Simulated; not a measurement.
# Run report: SrHfO3, single-point calculation

System: SrHfO3 (I4/mcm, 10 atoms in the cell).
Method: DFT PBEsol, scalar-relativistic, plane waves, PAW, no spin polarisation.

The structure derives from a Materials Project entry. It belongs to a series of runs on one base structure; here: band edges sought over the zone. Figures and captions count atoms from 1; the log counts them from 0 in places.

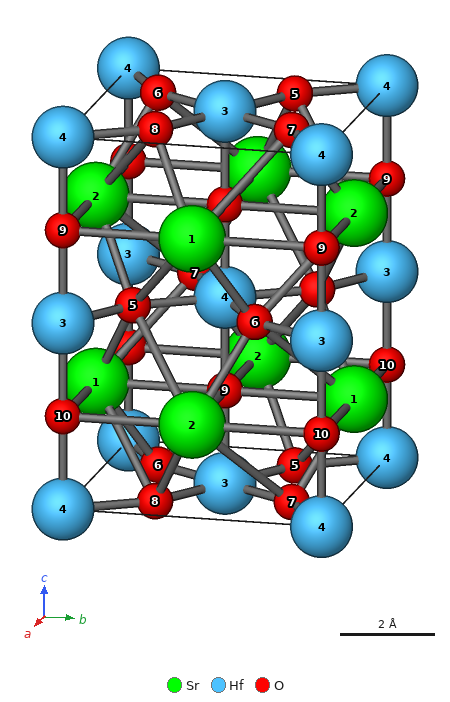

**Figure 1.** The structure (ball-and-stick view of the cell 2 times as large as that of the calculation, set on its symmetry axes, seen slightly off an axis; atoms are numbered from 1 in the order of the input).

The input:
```yaml
crystal:
  lattice:
    - [-2.8574171851, 2.8574171851, 4.1354423074]
    - [2.8574171851, -2.8574171851, 4.1354423074]
    - [2.8574171851, 2.8574171851, -4.1354423074]
  atoms:
    - { symbol: Sr, position: [0.25, 0.75, 0.5] }
    - { symbol: Sr, position: [0.75, 0.25, 0.5] }
    - { symbol: Hf, position: [0.5, 0.5, 0.0] }
    - { symbol: Hf, position: [0.0, 0.0, 0.0] }
    - { symbol: O, position: [0.6926014262, 0.1926014262, 0.8852028523] }
    - { symbol: O, position: [0.1926014262, 0.3073985738, 0.5] }
    - { symbol: O, position: [0.8073985738, 0.6926014262, 0.5] }
    - { symbol: O, position: [0.3073985738, 0.8073985738, 0.1147971477] }
    - { symbol: O, position: [0.75, 0.75, 0.0] }
    - { symbol: O, position: [0.25, 0.25, 0.0] }
basis:
  ecutwfc: 420
  xc_grid: 2
kpoints:
  mp_grid: { grid: [6, 6, 6] }
  band_path: { path: [VBM, CBM], npoints: 2 }
hamiltonian:
  xc: pbesol
scf:
  occupations: { method: gaussian, width: 0.02 }
output:
  forces: true
  stress: true
  eigenvalues: true
```

Hardware: 8 threads of Arm Neoverse V2, 112 GiB of memory available, shared host.

Launch command:
```bash
dft run input.yaml --threads 8 --pin off --max-ram 16384MiB --backend cpu --events-out ev --progress --plain --runs-dir out
```

Log:
```
Engine: dft, aarch64-unknown-linux-gnu
Pseudopotentials: kind: paw
Pseudopotential: Sr, paw, valence charge 10, recommended cutoff 420 eV (normal), Sr.paw
Pseudopotential: Hf, paw, valence charge 26, recommended cutoff 420 eV (normal), Hf.paw
Pseudopotential: O, paw, valence charge 6, recommended cutoff 420 eV (normal), O.paw
Functional definition: PBEsol
  exchange = pbesol_x
  correlation = pbesol_c
Crystal: 10 atoms, lattice volume = 135.061 Å³
Basis set: ecut = 420 eV, 2677 PW (Γ), exchange–correlation on 80×80×80 points (8 copies of the dense FFT grid, shifted against one another)
Bands: 65, of which v1, the nominal top of the filled ones, is band 54 counted from 1 (53 counted from 0)
Symmetry: 16 space group operations
Space group: I4/mcm (ITA 140), of the structure as read, at distance tolerance 5.1e-5 Å
k-points: 30 of 216
Non-local potential: Sr, projectors of the file, l = 0: 3, l = 1: 2, l = 2: 2
Non-local potential: Hf, projectors of the file, l = 0: 3, l = 1: 2, l = 2: 2, l = 3: 3
Non-local potential: O, projectors of the file, l = 0: 2, l = 1: 2, l = 2: 1
PAW form: soft (Blöchl's): semilocal exchange-correlation on the pseudo side does not see the compensation charge
PAW frozen core: Sr, regenerated for the run's functional, and the local potential with it (the file was generated under x = pbe(κ = 0.804, μ = 0.2195149727645171), c = pbe(β = 0.06672455060314922))
PAW frozen core: Hf, regenerated for the run's functional, and the local potential with it (the file was generated under x = pbe(κ = 0.804, μ = 0.2195149727645171), c = pbe(β = 0.06672455060314922))
PAW frozen core: O, regenerated for the run's functional, and the local potential with it (the file was generated under x = pbe(κ = 0.804, μ = 0.2195149727645171), c = pbe(β = 0.06672455060314922))
PAW one-centre angular grid: Sr, 110 points (default); XC on 64 Gauss nodes
PAW one-centre angular grid: Hf, 590 points (default); XC on 64 Gauss nodes
PAW one-centre angular grid: O, 110 points (default); XC on 64 Gauss nodes
Initial density: superposition of atomic densities (neutral atoms: chi_scale 0, normalization atom), corrected by the library's trained network
Initial wavefunctions: pseudopotential atomic-orbital guess
Functional: x = pbesol(κ = 0.804, μ = 0.12345679012345678), c = pbesol(β = 0.046)
SCF iter   1: F=—  HF=-41564.419918 eV  |F-HF|=—  |Δ(HF+E_count)|=         —  Δρ=1.65e-2  dr2=3.13e-1  ethr=1.77e-3  ⟨swp⟩=8.6  Hψ=8393  notcnv=0  defer=6
preconditioner: auto → Resta (q_TF=auto, 2.628 Å⁻¹)  ε∞=4.4  [insulator: Δε(μ)=3.845 eV  Ē_g=17.764 eV  σ=0.020 eV  W_gap=1.00  n_scr=50 (ndim 8)  ℏωp=32.6 eV  f_vac=0.012  D(μ)=0.00/eV (n_scr^D=0)  ε∞_Penn≈4.4]
SCF iter   2: F=—  HF=-41564.346422 eV  |F-HF|=—  |Δ(HF+E_count)|=   7.35e-2  Δρ=3.30e-3  dr2=6.46e-3  ethr=2.90e-4  ⟨swp⟩=2.7  Hψ=3899  notcnv=0  defer=140
SCF iter   3: F=—  HF=-41564.345313 eV  |F-HF|=—  |Δ(HF+E_count)|=   1.11e-3  Δρ=1.20e-3  dr2=1.36e-3  ethr=5.98e-6  ⟨swp⟩=2.0  Hψ=3318  notcnv=0  defer=140
SCF iter   4: F=—  HF=-41564.345422 eV  |F-HF|=—  |Δ(HF+E_count)|=   1.09e-4  Δρ=5.02e-4  dr2=2.39e-4  ethr=1.26e-6  ⟨swp⟩=2.2  Hψ=3102  notcnv=0  defer=140
SCF iter   5: F=—  HF=-41564.345320 eV  |F-HF|=—  |Δ(HF+E_count)|=   1.01e-4  Δρ=1.21e-4  dr2=1.35e-5  ethr=2.22e-7  ⟨swp⟩=2.1  Hψ=3215  notcnv=0  defer=140
SCF iter   6: F=—  HF=-41564.345342 eV  |F-HF|=—  |Δ(HF+E_count)|=   2.16e-5  Δρ=4.56e-5  dr2=3.35e-6  ethr=1.25e-8  ⟨swp⟩=2.0  Hψ=3434  notcnv=0  defer=140
SCF iter   7: F=—  HF=-41564.345342 eV  |F-HF|=—  |Δ(HF+E_count)|=   2.66e-7  Δρ=1.27e-5  dr2=1.98e-7  ethr=3.10e-9  ⟨swp⟩=2.0  Hψ=3122  notcnv=0  defer=140
SCF iter   8: F=—  HF=-41564.345342 eV  |F-HF|=—  |Δ(HF+E_count)|=   2.97e-8  Δρ=1.12e-5  dr2=1.44e-7  ethr=9.26e-11  ⟨swp⟩=12.2  Hψ=9330  notcnv=0
SCF iter   9: F=-41564.345342 eV  HF=-41564.345342 eV  |F-HF|=2.71e-9  |Δ(HF+E_count)|=   2.41e-8  Δρ=2.56e-6  dr2=8.76e-9  ethr=9.26e-11  ⟨swp⟩=3.0  Hψ=7199  notcnv=0
SCF 1 converged in 9 iterations: F = -41564.345342 eV  dr2 = 8.76e-9
  greatest PAW one-centre occupation: 0.999 electrons in one spin orbital (limit 2), on the Hf atom at site 3 (counted from 0), in its partial waves of l = 0
```

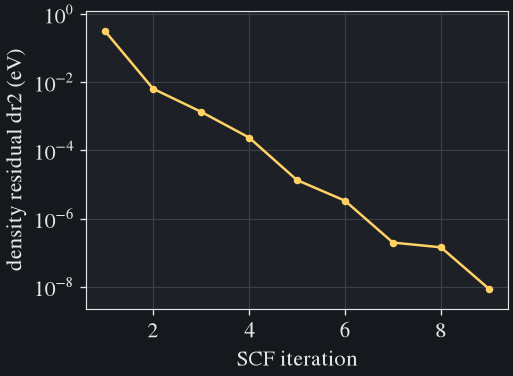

**Figure 2.** Convergence of the self-consistent field: density residual dr2 against the SCF iteration. The residual falls at every step.

```
NSCF: frozen V_eff on 30 k-points
NSCF: frozen V_eff on 30 k-points
NSCF: frozen V_eff on 30 k-points
NSCF: frozen V_eff on 16 k-points
NSCF: frozen V_eff on 5 k-points
NSCF: frozen V_eff on 13 k-points
NSCF: frozen V_eff on 8 k-points
NSCF: frozen V_eff on 8 k-points
NSCF: frozen V_eff on 2 k-points
NSCF: frozen V_eff on 3 k-points
SCF converged after 9 iterations
Free energy (F): -41564.345342 eV
Harris-Foulkes:  -41564.345342 eV  (|F-HF|=2.71e-9)
Internal energy: -41564.345342 eV  (E = F + TS)
E sigma→0 (E₀):  -41564.345342 eV
Fermi energy:    13.004784 eV
--- Per-component energies (eV) ---
  E_band       = -212.960569
  E_kinetic    = 2387.767788
  E_local      = -16080.748197  (includes V_loc(G=0)·N_el)
  E_nonlocal   = -1777.073256
  E_hartree    = 7069.093752
  E_xc         = -1380.154627
  E_vxc        = -1421.671021  (∫ρ·V_xc dr)
  E_paw        = -19818.865881  (= ΣΔE_a)
  E_vpaw       = 2540.554615  (= ΣTr[D̂ρ^β])
  E_aug_tail   = 0.014783  (compensation charges beyond the density's cutoff)
  E_ewald      = -11967.362309
  E_core_change = 2.982605  (= ΣΔE_core)
  E_smearing   = -0.000000  (= −TS)
  E_closure    = 0.000000  (closes the sum)
  Σ components = -41564.345342   (vs F -41564.345342, Δ=0.00e0)
--- Forces (eV/Å), atoms counted from 1 ---
  atom   1  Sr     0.00000000    -0.00000000     0.00000000
  atom   2  Sr     0.00000000     0.00000000     0.00000000
  atom   3  Hf    -0.00000000     0.00000000     0.00000000
  atom   4  Hf    -0.00000000    -0.00000000    -0.00000000
  atom   5  O      0.00006681     0.00006681     0.00000000
  atom   6  O     -0.00006681     0.00006681     0.00000000
  atom   7  O      0.00006681    -0.00006681     0.00000000
  atom   8  O     -0.00006681    -0.00006681    -0.00000000
  atom   9  O      0.00000000     0.00000000     0.00000000
  atom  10  O      0.00000000     0.00000000     0.00000000
  max |Σ_I F_I| component: 8.89e-18 eV/Å
--- Stress (GPa, compression-positive) ---
       -0.032782       0.000000       0.000000
        0.000000      -0.032782       0.000000
        0.000000       0.000000       0.000096
  P = ⅓ Tr σ = -0.0218 GPa (-0.218 kbar)
--- Band table (eV; the first three rows and the last of 30) ---
  k-point 0: bands = ["-48.5404", "-48.5379", "-21.3494", "-21.3104", "-17.5405", "-17.5133", "-17.5133", "-17.4043", "-17.3652", "-17.3652", "-5.7025", "-5.4096", "-5.0759", "-4.3795", "-4.3795", "-4.3329", "-3.6313", "-3.6313", "-3.3641", "-3.1972", "-3.1972", "-2.9995", "1.5857", "1.5937", "1.5937", "1.6260", "1.6293", "1.6293", "1.6297", "1.6314", "1.6469", "1.6469", "1.6469", "1.7195", "1.7225", "1.7225", "6.7664", "7.3469", "7.3551", "7.7501", "7.8158", "7.8158", "9.2090", "9.2529", "9.2529", "10.0131", "10.2421", "10.2421", "10.3677", "10.8438", "10.8438", "10.8857", "10.9585", "10.9585", "15.0510", "15.0510", "15.4534", "15.9589", "16.2539", "17.7339", "17.8588", "17.8588", "18.0909", "18.2046", "18.7875"]
  k-point 1: bands = ["-48.5402", "-48.5381", "-21.3466", "-21.3135", "-17.5423", "-17.5154", "-17.4746", "-17.4046", "-17.4028", "-17.3637", "-5.7263", "-5.3162", "-5.0210", "-4.5990", "-4.4805", "-4.4371", "-3.5668", "-3.4520", "-3.3581", "-3.2307", "-3.1386", "-2.8761", "1.5866", "1.5944", "1.6122", "1.6282", "1.6288", "1.6307", "1.6310", "1.6317", "1.6443", "1.6443", "1.6471", "1.6822", "1.7193", "1.7221", "6.8188", "7.3265", "7.6062", "7.9320", "7.9398", "7.9596", "8.7650", "9.1609", "9.2340", "9.7297", "9.7750", "10.0661", "10.2855", "10.6398", "10.6669", "10.7862", "10.8267", "10.9057", "15.1281", "15.5736", "15.9575", "16.5244", "16.6744", "17.7115", "17.8516", "18.0495", "18.3467", "18.7183", "18.7703"]
  k-point 2: bands = ["-48.5397", "-48.5386", "-21.3412", "-21.3195", "-17.5461", "-17.5196", "-17.4815", "-17.3999", "-17.3952", "-17.3607", "-5.8477", "-5.1446", "-5.0345", "-4.8974", "-4.6767", "-4.4175", "-3.4336", "-3.3461", "-3.2637", "-3.1917", "-3.0126", "-2.6686", "1.5878", "1.5953", "1.6225", "1.6264", "1.6303", "1.6307", "1.6354", "1.6389", "1.6390", "1.6392", "1.6486", "1.6638", "1.7192", "1.7217", "6.7876", "7.1997", "7.2810", "7.6046", "8.3367", "8.5536", "9.0023", "9.0734", "9.2410", "9.3712", "9.4618", "9.4954", "9.7057", "10.1442", "10.4373", "10.6902", "10.7225", "10.9273", "15.3102", "16.5902", "16.8011", "17.2370", "17.5730", "17.7147", "18.0803", "18.4640", "18.7523", "18.8505", "19.0302"]
  k-point 29: bands = ["-48.5398", "-48.5385", "-21.3386", "-21.3226", "-17.5463", "-17.5197", "-17.5197", "-17.3929", "-17.3602", "-17.3602", "-6.0308", "-5.3205", "-4.9884", "-4.6628", "-4.6628", "-4.3556", "-3.4062", "-3.4062", "-3.3000", "-3.0245", "-3.0245", "-2.6567", "1.5951", "1.5973", "1.5973", "1.6260", "1.6305", "1.6313", "1.6337", "1.6337", "1.6420", "1.6420", "1.6473", "1.6979", "1.7235", "1.7235", "6.9715", "7.0231", "7.0685", "7.3585", "8.6062", "8.6062", "8.9960", "9.1315", "9.1315", "9.1611", "9.1611", "9.7327", "9.9100", "9.9100", "10.1534", "10.7661", "10.8985", "10.8985", "15.8274", "16.9189", "16.9189", "17.4480", "17.4486", "17.6430", "18.1007", "18.1007", "18.2901", "18.8326", "19.0169"]
```

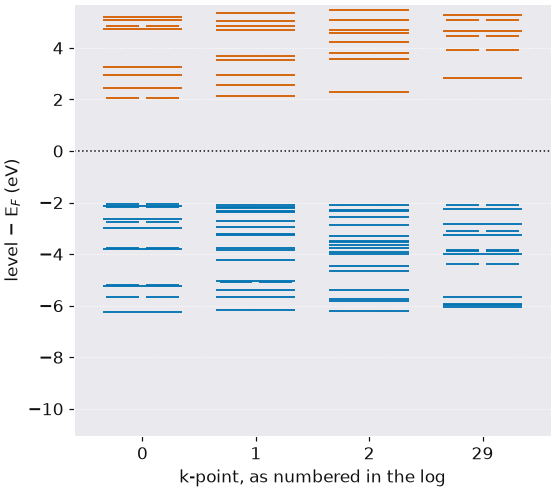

**Figure 3.** Kohn–Sham levels near the Fermi level (dotted) at the few k-points that the log prints; levels within 0.02 eV of each other stand side by side. Among these points the highest filled and lowest empty levels are 4.09 eV apart, which is the gap on the mesh.

Key numbers:

| quantity | value |
| --- | --- |
| outcome | converged |
| space group (tolerance 0.01 Å) | I4/mcm (140) |
| electrons treated | 108 |
| free energy | −41564.3453 eV |
| Fermi energy | 13.005 eV |
| gap on the k-point mesh | 4.09 eV |
| gap on the band path | 4.09 eV |
| pressure | −0.02 GPa |
| largest force (length of the vector) | under 0.001 eV/Å |
| wall time | 8.4 s (CPU time 60 s) |
| peak memory | 0.77 GiB |

Notes:

Spin–orbit coupling is left out, which matters for Hf.
